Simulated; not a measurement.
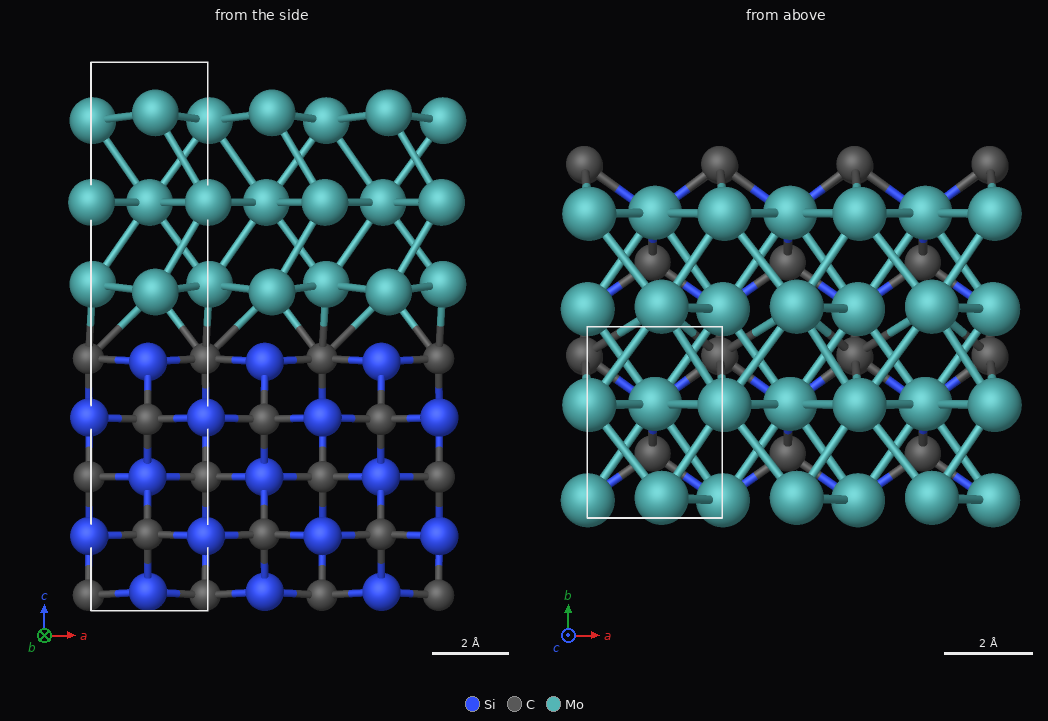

A ball-and-stick picture of a periodic stack of two materials, seen from the side and from above; the box is the simulation cell in a reduced setting, and 3×2 cells are drawn in the plane (a layer on the cell's face shows at both ends).

Question: Which crystals and which planes make up the interface?

Answer: SiC (1 1 0) (F-43m, 10 atoms) and Mo (1 1 0) (Im-3m, 6 atoms).

Question: Give the in-plane cell and the period of the stack.

Answer: The in-plane vectors are 3.10 and 4.38 Å long, those of SiC, to which Mo is strained; the stack repeats after 14.6 Å.

The atoms and the stacking vector were relaxed with the program, DFT PBE, scalar-relativistic, plane waves, PAW, the in-plane cell held. The two parents, named as they started, are listed structures, not always the stable forms, and thin layers can change their stacking on relaxation.
